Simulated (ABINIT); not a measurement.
# Ba2H3I (P-3m1): RPA correlation energy against the basis, part 2 of 2

How does the RPA correlation energy of Ba2H3I (P-3m1) approach its basis limit?

ABINIT 10.8.3.22 (patched build); LDA and many-body steps on it, plane waves.

So far. Step 2 (Empty states on the mesh, 3×3×1 mesh, 490 bands): On this mesh the gap is 2.309 eV. Step 3 (RPA energy: 3×3×1 mesh, 85 bands, screening to 43.5 eV): Local fields lower ε∞ by 12 %. On a Γ-centred mesh this coarse the value itself is usually too large, while a short band sum pulls it down.

### Step 5. RPA energy: 3×3×1 mesh, 295 bands, screening to 108.8 eV

Level of this step: RPA screening on LDA, plane waves, norm-conserving pseudopotentials (ABINIT).

run.abi reads:

```
acell 3*1.0 Angstrom
rprim 
  4.536403231722 0.000000000020 0.000000000000
  -2.268201615878 3.928640440471 0.000000000000
  0.000000000000 0.000000000000 8.119554120000
ntypat 3
znucl 56 1 53
natom 6
typat 1 1 2 2 2 3
xred 
  0.666666666667 0.333333333333 0.684719380000
  0.333333333333 0.666666666667 0.315280620000
  0.666666666667 0.333333333333 0.356100520000
  0.333333333333 0.666666666667 0.643899480000
  0.000000000000 0.000000000000 0.500000000000
  0.000000000000 0.000000000000 0.000000000000
pp_dirpath "pseudos"
pseudos "Ba.upf, H.upf, I.upf"
ecut 31
ngkpt 3 3 1
nshiftk 1
shiftk 0 0 0
kptopt 1
chksymbreak 0
istwfk *1
occopt 1
irdwfk 1
optdriver 3
nband 295
ecuteps 4
inclvkb 2
awtr 1
symchi 1
gwcalctyp 1
nfreqre 0
nfreqim 8
gwrpacorr 1
indata_prefix "in"
outdata_prefix "out"
tmpdata_prefix "tmp"
```

Launch:

```console
$ abinit run.abi > log
```

Numbers of over 12 decimals in the logs are rounded to 6 here.

The log of the run:

```text
.Version 10.8.3.22 of ABINIT. v10.8.2 released Aug 2026.

 Symmetries : space group P-3 m 1 (#164); Bravais hP (primitive hexag.)
[... echo of the input left out ...]
== DATASET  1 ==================================================================
-   mpi_nproc: 1, omp_nthreads: -1 (-1 if OMP is not activated)

--- !DatasetInfo
iteration_state: {dtset: 1, }
dimensions: {natom: 6, nkpt: 3, mband: 295, nsppol: 1, nspinor: 1, nspden: 1, mpw: 8061, }
cutoff_energies: {ecut:  31.0, pawecutdg:  -1.0, }
[...]
[... chi0 elements left out ...]
  [... further frequencies ...]

 For q-point:  0.000010 0.000020 0.000030
  dielectric constant =   4.9597
  dielectric constant without local fields =   5.6648

  Average fulfillment of the sum rule on Im[epsilon] for q-point    1 :     99.18  [%]
[... wings left out ...]
  q-point number  2        q = ( 0.333333, 0.000000, 0.000000) [r.l.u.]
--------------------------------------------------------------------------------
[... chi0 elements left out ...]
  [... further frequencies ...]

  Average fulfillment of the sum rule on Im[epsilon] for q-point    2 :    101.17  [%]

 [... 1 further q-points ...]
```

It took 2.3 min on 1 MPI rank of Arm Neoverse V2, shared host; peak memory 0.69 GiB.

This step gave:

- ε∞ with local fields, on this mesh, along the program's q direction: 4.960
- the same without local fields: 5.665
- plasma frequency: 16.91 eV
- plane waves in the screening matrix: 373
- RPA correlation energy: -31.93 eV

### Step 6. RPA energy: 3×3×1 mesh, 446 bands, screening to 144.2 eV

Changes to run.abi since step 5:

```diff
@@ -28,4 +28,4 @@
 optdriver 3
-nband 295
-ecuteps 4
+nband 446
+ecuteps 5.3
 inclvkb 2
```

Launch:

```console
$ abinit run.abi > log
```

The log of the run:

```text
.Version 10.8.3.22 of ABINIT. v10.8.2 released Aug 2026.

 Symmetries : space group P-3 m 1 (#164); Bravais hP (primitive hexag.)
[... echo of the input left out ...]
== DATASET  1 ==================================================================
-   mpi_nproc: 1, omp_nthreads: -1 (-1 if OMP is not activated)

--- !DatasetInfo
iteration_state: {dtset: 1, }
dimensions: {natom: 6, nkpt: 3, mband: 446, nsppol: 1, nspinor: 1, nspden: 1, mpw: 8061, }
cutoff_energies: {ecut:  31.0, pawecutdg:  -1.0, }
[...]
[... chi0 elements left out ...]
  [... further frequencies ...]

 For q-point:  0.000010 0.000020 0.000030
  dielectric constant =   4.9586
  dielectric constant without local fields =   5.6650

  Average fulfillment of the sum rule on Im[epsilon] for q-point    1 :    101.94  [%]
[... wings left out ...]
  q-point number  2        q = ( 0.333333, 0.000000, 0.000000) [r.l.u.]
--------------------------------------------------------------------------------
[... chi0 elements left out ...]
  [... further frequencies ...]

  Average fulfillment of the sum rule on Im[epsilon] for q-point    2 :    103.47  [%]

 [... 1 further q-points ...]
```

The job ended after 5.8 min (1 MPI rank; peak memory 1.2 GiB).

Numbers from this step:

```yaml
eps_infinity_with_local_fields_on_this_mesh_along_the_program_s_q_direction: 4.959
the_same_without_local_fields: 5.665
plasma_frequency: 16.91 eV
plane_waves_in_the_screening_matrix: 561
rpa_correlation_energy: -34.76 eV
```

### Step 7. RPA energy: 3×3×1 mesh, 167 bands, screening to 136.1 eV, 4 frequencies

Changes to run.abi since step 6:

```diff
@@ -28,4 +28,4 @@
 optdriver 3
-nband 446
-ecuteps 5.3
+nband 167
+ecuteps 5
 inclvkb 2
@@ -35,3 +35,3 @@
 nfreqre 0
-nfreqim 8
+nfreqim 4
 gwrpacorr 1
```

Launch:

```console
$ abinit run.abi > log
```

The log of the run:

```text
.Version 10.8.3.22 of ABINIT. v10.8.2 released Aug 2026.

 Symmetries : space group P-3 m 1 (#164); Bravais hP (primitive hexag.)
[... echo of the input left out ...]
== DATASET  1 ==================================================================
-   mpi_nproc: 1, omp_nthreads: -1 (-1 if OMP is not activated)

--- !DatasetInfo
iteration_state: {dtset: 1, }
dimensions: {natom: 6, nkpt: 3, mband: 167, nsppol: 1, nspinor: 1, nspden: 1, mpw: 8061, }
cutoff_energies: {ecut:  31.0, pawecutdg:  -1.0, }
[...]
[... chi0 elements left out ...]
  [... further frequencies ...]

 For q-point:  0.000010 0.000020 0.000030
  dielectric constant =   4.9557
  dielectric constant without local fields =   5.6641

  Average fulfillment of the sum rule on Im[epsilon] for q-point    1 :     91.72  [%]
[... wings left out ...]
  q-point number  2        q = ( 0.333333, 0.000000, 0.000000) [r.l.u.]
--------------------------------------------------------------------------------
[... chi0 elements left out ...]
  [... further frequencies ...]

  Average fulfillment of the sum rule on Im[epsilon] for q-point    2 :     95.11  [%]

 [... 1 further q-points ...]
```

Run time: 86 s. Hardware: 1 MPI rank; peak memory 0.49 GiB.

Numbers from this step:

```
ε∞ with local fields, on this mesh, along the program's q direction : 4.956
the same without local fields                                       : 5.664
plasma frequency                                                    : 16.91 eV
plane waves in the screening matrix                                 : 537
RPA correlation energy                                              : -29.20 eV
```

### Step 8. The rungs together

Times are wall times on 1 MPI rank of Arm Neoverse V2, shared host, good to a factor of about two.

```csv
bands,cutoff (eV),plane waves,frequencies,E_c (eV/atom),time
85,43.5,99,8,-3.127,20 s
167,70.7,209,8,-4.436,50 s
295,108.8,373,8,-5.321,2.3 min
446,144.2,561,8,-5.793,5.8 min
167,136.1,537,4,-4.866,86 s
```

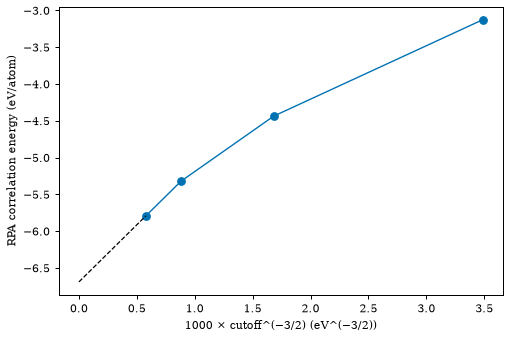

Correlation energy against the cutoff to the power −3/2; dashed, the line to the limit.

### Step 9. Outcome

| Item | Value |
| --- | --- |
| 3×3×1 mesh, 85 bands, screening to 43.5 eV | -3.127 eV/atom |
| 3×3×1 mesh, 167 bands, screening to 70.7 eV | -4.436 eV/atom |
| 3×3×1 mesh, 295 bands, screening to 108.8 eV | -5.321 eV/atom |
| 3×3×1 mesh, 446 bands, screening to 144.2 eV | -5.793 eV/atom |
| limit by the two highest rungs | -6.69 eV/atom |

In words: Rows off the diagonal of bands and cutoff are checks and stay out of the ladder. The energy is still falling: −0.472 eV/atom over the last rung. A line in cutoff^(−3/2) puts the limit near -6.69 eV/atom, 15 % beyond the top rung; the pair below gives -6.29, so the estimate is rough. The value holds the valence electrons of these pseudopotentials alone, on one mesh; differences between structures converge far faster than the total.

[Paths, hosts, dates, memory and timing lines, banners, echoed tables and standing remarks are left out of the program output.]

[Logs are printed without paths, hosts, clocks, repeated set-up lines and the standing remarks that a program may print on its own settings, such as how far it seeks lower states.]

[Runs of the session that timed out or met a known fault of the program may be left out.]

[Hosts, paths, dates, database ids (printed as entryN), source tags and the programs' standing remarks are cut or masked in the printed files.]

[G0W0 gaps are taken among the corrected bands and points alone; a level outside them can change the order at an edge.]

[Where the unnamed code stands beside ABINIT at settings called matched, ABINIT's density can come from a denser mesh and the files from another edition; pairs whose starting gaps differed by over 0.03 eV were left out, so agreement reads better than it is.]
